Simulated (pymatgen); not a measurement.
# Which cubic lattice, and how large?

The plot shows the powder lines of a cubic crystal, for Cu Kα₁ radiation (1.5406 Å). The first eight lines stand at 2θ = 22.68°, 32.29°, 39.83°, 46.32°, 52.17°, 57.59°, 67.59° and 72.31°. What is the lattice, and how long is the edge of its cell?

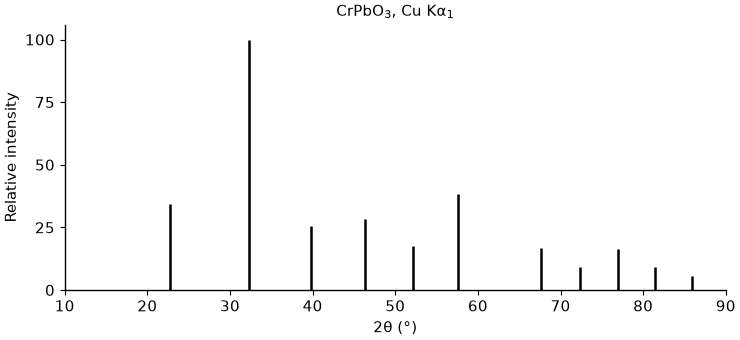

**Answer.**

For a cubic cell sin² θ = λ²(h² + k² + l²)/(4a²), so the values of sin² θ stand to each other as sums of three squares. Divided by the first they are whole numbers already:

| 2θ (°) | sin² θ | ratio to the first | whole number | hkl | a (Å) |
| --- | --- | --- | --- | --- | --- |
| 22.68 | 0.03866 | 1.000 | 1 | 100 | 3.917 |
| 32.29 | 0.07732 | 2.000 | 2 | 110 | 3.918 |
| 39.83 | 0.11603 | 3.001 | 3 | 111 | 3.917 |
| 46.32 | 0.15468 | 4.001 | 4 | 200 | 3.917 |
| 52.17 | 0.19334 | 5.001 | 5 | 210 | 3.917 |
| 57.59 | 0.23201 | 6.001 | 6 | 211 | 3.917 |
| 67.59 | 0.30938 | 8.002 | 8 | 220 | 3.917 |
| 72.31 | 0.34807 | 9.002 | 9 | 221 | 3.917 |

The sums are 1, 2, 3, 4, 5, 6, 8, 9. Lines such as (100), which mixes even and odd indices and has an odd sum, rule out both face and body centring, so the lattice is primitive. Each line then gives a = λ√(h² + k² + l²)/(2 sin θ); the mean is 3.917 Å. The lines were computed for CrPbO₃ (space group Pm3̄m) with a = 3.917 Å. Lines under 1 % of the strongest are left out.

The run (pymatgen, X-ray powder pattern, CrPbO3) took 2.5 s on 1 thread of Intel Xeon 6975P-C (Granite Rapids), shared host.
